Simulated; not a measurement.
## CsNdS2 (R-3m): how robust is the cRPA U?

What does U in CsNdS2 (R-3m) depend on besides the window?

Calculated with an electronic-structure code; constrained RPA on LDA, plane waves, PAW.

## Step 1: Set-up

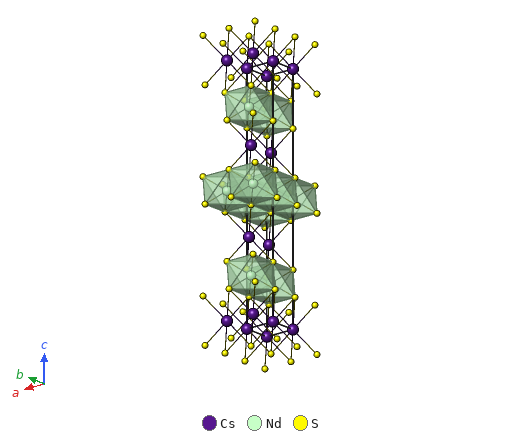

The starting structure, seen from a free direction (caesium purple, neodymium light green, sulfur yellow). 1×2×1 cells are drawn. This picture shows the conventional cell, with its axes. Some periodic images of atoms are drawn too.

The cell and positions are those that the Materials Project relaxed with its own functionals (PBE, PBE+U or r2SCAN), kept fixed. Spin-orbit coupling is left out unless a step names it. The default PAW set here is soft_2. Its files were made with PBE.

## Step 2: Base: Nd f, bands v2 to c5, 4×4×4 mesh, medium accuracy

Constrained RPA screens the interaction with every transition except those inside the target bands, which a later many-body model would treat itself.

The input, input.yaml:

```yaml
crystal:
  lattice:
    - [-6.679785, -3.68724486, 3.68724486]
    - [-3.68724486, -6.679785, 3.68724486]
    - [-3.68724486, -3.68724486, 6.679785]
  atoms:
    - { symbol: Cs, position: [0.0, 0.0, 0.0] }
    - { symbol: Nd, position: [0.5, 0.5, 0.5] }
    - { symbol: S, position: [0.77102832, 0.77102832, 0.77102832] }
    - { symbol: S, position: [0.22897168, 0.22897168, 0.22897168] }
kpoints:
  mp_grid: { grid: [8, 8, 8] }
hamiltonian:
  xc: lda
scf:
  occupations: { method: gaussian, width: 0.08 }
  n_extra_bands: 21
  max_iter: 150
output:
  crpa:
    kmesh: [4, 4, 4]
    target_bands: [v2, c5]
    projections: [{ species: Nd, l: f, shell: 4 }]
  local_orbitals:
    kmesh: [8, 8, 8]
    orbitals: [{ species: Nd, l: f, shell: 4 }]
    window: { bands: [v2, c5] }
    seedname: lo
```

Launch:

```console
$ dft run input.yaml --threads 4 --pin off --max-ram 9216MiB --backend cpu --events-out ev --progress --plain --runs-dir out
```

Numbers of over 12 decimals in the logs are rounded to 6 here.

Log:

```text
Nd: projections on atomic orbitals take those of the free atom [Kr 4d10] 4f4 5s2 5p6 5d0 6s2, of charge +0.00 (hamiltonian.pseudopotentials.projection_atoms); the dataset's partial waves leave at most 1.1e-3 of an orbital's norm unspanned inside its sphere
scf.n_extra_bands = 21 over 18 filled bands (N_el = 35.0): the run solves 39 bands
Engine: dft, aarch64-unknown-linux-gnu
Pseudopotentials: kind: paw
Pseudopotential: Cs, paw, valence charge 9, recommended cutoff 420 eV (normal), Cs.paw
Pseudopotential: Nd, paw, valence charge 14, recommended cutoff 420 eV (normal), Nd.paw
Pseudopotential: S, paw, valence charge 6, recommended cutoff 420 eV (normal), S.paw
Functional definition: SPW92
  exchange = slater_x
  correlation = pw_c
Crystal: 4 atoms, lattice volume = 125.860 Å³
Basis set: ecut = 420 eV, 2439 PW (Γ)
Bands: 39, of which v1, the nominal top of the filled ones, is band 18 counted from 1 (17 counted from 0)
Symmetry: 12 space group operations
Space group: R-3m (ITA 166), of the structure as read, at distance tolerance 5.0e-5 Å
k-points: 65 of 512
Non-local potential: Cs, projectors of the file, l = 0: 3, l = 1: 2, l = 2: 2, l = 3: 2
Non-local potential: Nd, projectors of the file, l = 0: 3, l = 1: 2, l = 2: 2, l = 3: 3
Non-local potential: S, projectors of the file, l = 0: 2, l = 1: 2, l = 2: 2
PAW form: soft (Blöchl's): semilocal exchange-correlation on the pseudo side does not see the compensation charge
PAW frozen core: Cs, regenerated for the run's functional, and the local potential with it (the file was generated under x = pbe(κ = 0.804, μ = 0.219515), c = pbe(β = 0.066725))
PAW frozen core: Nd, regenerated for the run's functional, and the local potential with it (the file was generated under x = pbe(κ = 0.804, μ = 0.219515), c = pbe(β = 0.066725))
PAW frozen core: S, regenerated for the run's functional, and the local potential with it (the file was generated under x = pbe(κ = 0.804, μ = 0.219515), c = pbe(β = 0.066725))
PAW one-centre angular grid: Cs, 194 points (default); XC on 64 Gauss nodes
PAW one-centre angular grid: Nd, 590 points (default); XC on 64 Gauss nodes
PAW one-centre angular grid: S, 110 points (default); XC on 64 Gauss nodes
Initial density: superposition of atomic densities (neutral atoms: chi_scale 0, normalization atom), corrected by the library's trained network
Initial wavefunctions: pseudopotential atomic-orbital guess
Functional: x = slater, c = lda
SCF iter   1: F=—  HF=-14393.312540 eV  |F-HF|=—  |Δ(HF+E_count)|=         —  Δρ=1.03e-2  dr2=1.78e-1  ethr=1.77e-3  ⟨swp⟩=5.4  Hψ=11820  notcnv=0  defer=415
preconditioner: auto → LDOS  [metal: Δε(μ)=0.001 eV  Ē_g=12.184 eV  σ=0.080 eV  W_gap=0.01  n_scr=28 (ndim 8)  ℏωp=18.4 eV  f_vac=0.018  D(μ)=49.69/eV (n_scr^D=1292)  β→1.0]
[...]
SCF 1 converged in 14 iterations: F = -14393.285756 eV  dr2 = 4.69e-9
[...]
NSCF: frozen V_eff on 68 k-points
NSCF: frozen V_eff on 13 k-points
[...]
cRPA screening: q 1/64
cRPA screening: q 2/64
cRPA screening: q 8/64 (q-point 3)
cRPA screening: q 11/64 (q-point 6)
cRPA screening: q 17/64 (q-point 7)
cRPA screening: q 29/64 (q-point 8)
cRPA screening: q 35/64 (q-point 11)
cRPA screening: q 38/64 (q-point 22)
cRPA screening: q 40/64 (q-point 23)
cRPA screening: q 46/64 (q-point 24)
cRPA screening: q 52/64 (q-point 27)
cRPA screening: q 58/64 (q-point 28)
cRPA screening: q 64/64 (q-point 43)
SCF converged after 14 iterations
Free energy (F): -14393.285756 eV
Harris-Foulkes:  -14393.285756 eV  (|F-HF|=3.88e-9)
Internal energy: -14393.124335 eV  (E = F + TS)
E sigma→0 (E₀):  -14393.205046 eV
Entropy (-TS):   -0.161421 eV (-40.355 meV/atom)
Fermi energy:    7.308633 eV
--- Per-component energies (eV) ---
  E_band       = -107.431774
  E_kinetic    = 717.863341
  E_local      = -1663.511977  (includes V_loc(G=0)·N_el)
  E_nonlocal   = 140.080996
  E_hartree    = 652.315386
  E_xc         = -589.540648
  E_vxc        = -546.012564  (∫ρ·V_xc dr)
  E_paw        = -11655.199781  (= ΣΔE_a)
  E_vpaw       = -60.482576  (= ΣTr[D̂ρ^β])
  E_aug_tail   = 0.000002  (compensation charges beyond the density's cutoff)
  E_ewald      = -1996.420014
  E_core_change = 1.288361  (= ΣΔE_core)
  E_smearing   = -0.161421  (= −TS)
  E_closure    = -0.000000  (closes the sum)
  Σ components = -14393.285756   (vs F -14393.285756, Δ=0.00e0)
--- Band table (eV; the first three rows and the last of 65) ---
  k-point 0: bands = [... 14 lower, 5.5431, 5.5431, 7.2984, 7.3534, 7.3534, 7.4355, 7.7534, 7.7765, ... 17 higher]
  k-point 1: bands = [... 14 lower, 5.4190, 5.4669, 7.3037, 7.3512, 7.3513, 7.4244, 7.5912, 7.6871, ... 17 higher]
  k-point 2: bands = [... 14 lower, 5.3113, 5.4084, 7.3105, 7.3359, 7.3509, 7.3909, 7.4313, 7.5675, ... 17 higher]
  k-point 64: bands = [... 14 lower, 5.4718, 5.4718, 7.2814, 7.3515, 7.3515, 7.4355, 7.5910, 7.7409, ... 17 higher]
--- cRPA (band scheme, projected local orbitals): target bands 17..23 (1-based), 7 Wannier function(s), 4×4×4 mesh, 46 bands' worth read of 51 solved, ecut_chi 136.0 eV, v(q+G=0) probe_charge, pair densities all_electron ---
  χ-basis size per q: N_G = 423..460
  window electrons = 3.0000, filled by tetrahedron_uncorrected; constrained ε̄⁻¹(q = 0, 0) head = 0.196647; min gauge Gram eig = 0.7763
  Kanamori averages over each shell's own Wannier functions (sites counted from 0, functions from 1):
    Site 1, 4F, 7 of 7 f orbitals (Wannier functions 1, 2, 3, 4, 5, 6, 7; wannier90's mr 1, 2, 3, 4, 5, 6, 7):
      screened: U = 4.3007 eV, U' = 3.2428 eV, J = 0.5108 eV
      screened f-shell averages: U_bar = F0 = 3.3939 eV, J_bar = 0.6619 eV
      screened, to within: U = 7.3e-3 eV, U' = 7.3e-3 eV, J = 8.2e-4 eV
      screened f-shell averages, to within: U_bar = 5.8e-3 eV, J_bar = 1.1e-3 eV
      bare: V = 24.6694 eV, V' = 23.2458 eV, J = 0.6617 eV
      bare f-shell averages: V_bar = F0 = 23.4492 eV, J_bar = 0.8650 eV
  Hermiticity witness max|P − P†| over intra, direct and exchange elements: 2.49e-14 eV (screened), 3.55e-15 eV (bare)
  Reality witness max|Im| over intra, direct and exchange elements: 5.15e-14 eV (screened), 2.68e-17 eV (bare)
```

The job ended after 15 min (4 threads of Arm Neoverse V1, shared host; peak memory 1.6 GiB).

The column dr2 measures how far the density is from self-consistency, as an energy; F and HF (Harris–Foulkes) agree once it is small.

Numbers from this step:

```yaml
u: 4.301 eV
u_prime_inter_orbital: 3.243 eV
j: 0.5108 eV
bare_v: 24.67 eV
bare_j: 0.6617 eV
stated_bound_on_u: 0.007208 eV
u_over_bare_v: 0.1743
electrons_in_the_window: 3.000
head_of_the_constrained_inverse_dielectric_matrix: 0.1966
least_eigenvalue_of_the_projection_s_overlap: 0.7763
target_functions: 7
bands_in_the_sums: 46
r_m_s_miss_of_the_model_bands: 0.001425 eV
width_of_the_target_bands: 0.4951 eV
weight_of_the_projected_orbitals_in_the_window: 0.9431
```

On the Nd f shell, screening brings the on-site interaction from 24.7 eV down to U = 4.30 eV.

## Step 3: Changed: 2×2×2 mesh

input.yaml, as its differences from that of step 2:

```diff
@@ -20,9 +20,4 @@
   crpa:
-    kmesh: [4, 4, 4]
+    kmesh: [2, 2, 2]
     target_bands: [v2, c5]
     projections: [{ species: Nd, l: f, shell: 4 }]
-  local_orbitals:
-    kmesh: [8, 8, 8]
-    orbitals: [{ species: Nd, l: f, shell: 4 }]
-    window: { bands: [v2, c5] }
-    seedname: lo
```

Log:

```text
[...]
Crystal: 4 atoms, lattice volume = 125.860 Å³
Basis set: ecut = 420 eV, 2439 PW (Γ)
Bands: 39, of which v1, the nominal top of the filled ones, is band 18 counted from 1 (17 counted from 0)
[... 1 set-up line as in the run before ...]
[...]
k-points: 65 of 512
[...]
SCF iter   1: F=—  HF=-14393.312540 eV  |F-HF|=—  |Δ(HF+E_count)|=         —  Δρ=1.03e-2  dr2=1.78e-1  ethr=1.77e-3  ⟨swp⟩=5.4  Hψ=11820  notcnv=0  defer=415
[...]
SCF iter  14: F=-14393.285756 eV  HF=-14393.285756 eV  |F-HF|=3.88e-9  |Δ(HF+E_count)|=   2.10e-8  Δρ=2.52e-6  dr2=4.69e-9  ethr=2.86e-10  ⟨swp⟩=10.1  Hψ=11425  notcnv=0
SCF 1 converged in 14 iterations: F = -14393.285756 eV  dr2 = 4.69e-9
[...]
NSCF: frozen V_eff on 4 k-points
[...]
cRPA screening: q 1/8
cRPA screening: q 2/8
cRPA screening: q 5/8 (q-point 4)
cRPA screening: q 8/8
SCF converged after 14 iterations
Free energy (F): -14393.285756 eV
[...]
Internal energy: -14393.124335 eV  (E = F + TS)
E sigma→0 (E₀):  -14393.205046 eV
Entropy (-TS):   -0.161421 eV (-40.355 meV/atom)
Fermi energy:    7.308633 eV
[...]
--- Band table (eV; the first three rows and the last of 65) ---
  k-point 0: bands = [... 14 lower, 5.5431, 5.5431, 7.2984, 7.3534, 7.3534, 7.4355, 7.7534, 7.7765, ... 17 higher]
  k-point 1: bands = [... 14 lower, 5.4190, 5.4669, 7.3037, 7.3512, 7.3513, 7.4244, 7.5912, 7.6871, ... 17 higher]
  k-point 2: bands = [... 14 lower, 5.3113, 5.4084, 7.3105, 7.3359, 7.3509, 7.3909, 7.4313, 7.5675, ... 17 higher]
  k-point 64: bands = [... 14 lower, 5.4718, 5.4718, 7.2814, 7.3515, 7.3515, 7.4355, 7.5910, 7.7409, ... 17 higher]
[...]
χ-basis size per q: N_G = 423..448
[...]
screened: U = 4.3603 eV, U' = 3.3031 eV, J = 0.5087 eV
      screened f-shell averages: U_bar = F0 = 3.4541 eV, J_bar = 0.6597 eV
      screened, to within: U = 6.4e-3 eV, U' = 6.4e-3 eV, J = 8.1e-4 eV
      screened f-shell averages, to within: U_bar = 4.9e-3 eV, J_bar = 1.1e-3 eV
      bare: V = 24.7905 eV, V' = 23.3610 eV, J = 0.6640 eV
      bare f-shell averages: V_bar = F0 = 23.5652 eV, J_bar = 0.8682 eV
[...]
```

Wall time 60 s (4 threads); peak memory 1.4 GiB.

This step gave:

```yaml
u: 4.360 eV
u_prime_inter_orbital: 3.303 eV
j: 0.5087 eV
bare_v: 24.79 eV
bare_j: 0.6640 eV
stated_bound_on_u: 0.006329 eV
u_over_bare_v: 0.1759
electrons_in_the_window: 3.000
head_of_the_constrained_inverse_dielectric_matrix: 0.1837
least_eigenvalue_of_the_projection_s_overlap: 0.7763
target_functions: 7
bands_in_the_sums: 46
width_of_the_target_bands: 0.4951 eV
weight_of_the_projected_orbitals_in_the_window: 0.9431
```

On the Nd f shell, screening brings the on-site interaction from 24.8 eV down to U = 4.36 eV.

## Step 4: Changed: a window that cuts the target bands

input.yaml, as its differences from that of step 3:

```diff
@@ -20,4 +20,4 @@
   crpa:
-    kmesh: [2, 2, 2]
-    target_bands: [v2, c5]
+    kmesh: [4, 4, 4]
+    target_bands: [v1, c6]
     projections: [{ species: Nd, l: f, shell: 4 }]
```

Log:

```text
Nd: projections on atomic orbitals take those of the free atom [Kr 4d10] 4f4 5s2 5p6 5d0 6s2, of charge +0.00 (hamiltonian.pseudopotentials.projection_atoms); the dataset's partial waves leave at most 1.1e-3 of an orbital's norm unspanned inside its sphere
scf.n_extra_bands = 21 over 18 filled bands (N_el = 35.0): the run solves 39 bands
[... 2 set-up lines as in the run before ...]
[...]
k-point 2: bands = [... 14 lower, 5.3113, 5.4084, 7.3105, 7.3359, 7.3509, 7.3909, 7.4313, 7.5675, ... 17 higher]
  k-point 64: bands = [... 14 lower, 5.4718, 5.4718, 7.2814, 7.3515, 7.3515, 7.4355, 7.5910, 7.7409, ... 17 higher]
Error: cRPA refused: cRPA: at k-index 0 (counted from 0) a combination of the orbitals of output.crpa.projections has almost no weight in output.crpa.target_bands (least eigenvalue of their Gram matrix 6.78e-17, under 1e-3); select orbitals that those bands are made of
[key lines of the parts left out:]
SCF converged after 14 iterations
Free energy (F): -14393.285756 eV
Fermi energy:    7.308633 eV
```

It took 8.7 s on 4 threads; peak memory 0.77 GiB.

The self-consistent loop converged; the step after it was not made. The program's words: cRPA refused: cRPA: at k-index 0 (counted from 0) a combination of the orbitals of output.crpa.projections has almost no weight in output.crpa.target_bands (least eigenvalue of their Gram matrix 6.78e-17, under 1e-3); select orbitals that those bands are made of

The fault put into this input: a window that cuts the target bands.

## Step 5: Side by side

Times are wall times on 4 threads of Arm Neoverse V1, shared host, good to a factor of about two.

```
          run  bare V (eV)  U (eV)  J (eV)  bound on U (eV)  width (eV)    time
target window        24.67   4.301   0.511           0.0072        0.50  15 min
   2×2×2 mesh        24.79   4.360   0.509           0.0063        0.50    60 s
```

## Step 6: What came out

| Property | Result |
| --- | --- |
| target window | U 4.30 eV, J 0.51 eV |
| 2×2×2 mesh | U 4.36 eV, J 0.51 eV |

**Reading.** 2×2×2 mesh moves U by +0.06 eV at 0.066 times the time. The printed bound covers the solver alone, not the mesh, and no denser mesh than the base was run. The parent state is non-magnetic and the interaction static (zero frequency); U depends on the window and the orbitals, so it belongs to this model alone.

[Paths, hosts, dates, memory and timing lines, banners, echoed tables and standing remarks are left out of the program output.]

[Logs are printed without paths, hosts, clocks, repeated set-up lines and the standing remarks that a program may print on its own settings, such as how far it seeks lower states.]

[Runs of the session that timed out or met a known fault of the program may be left out.]

[Hosts, paths, dates, database ids (printed as entryN), source tags and the programs' standing remarks are cut or masked in the printed files.]
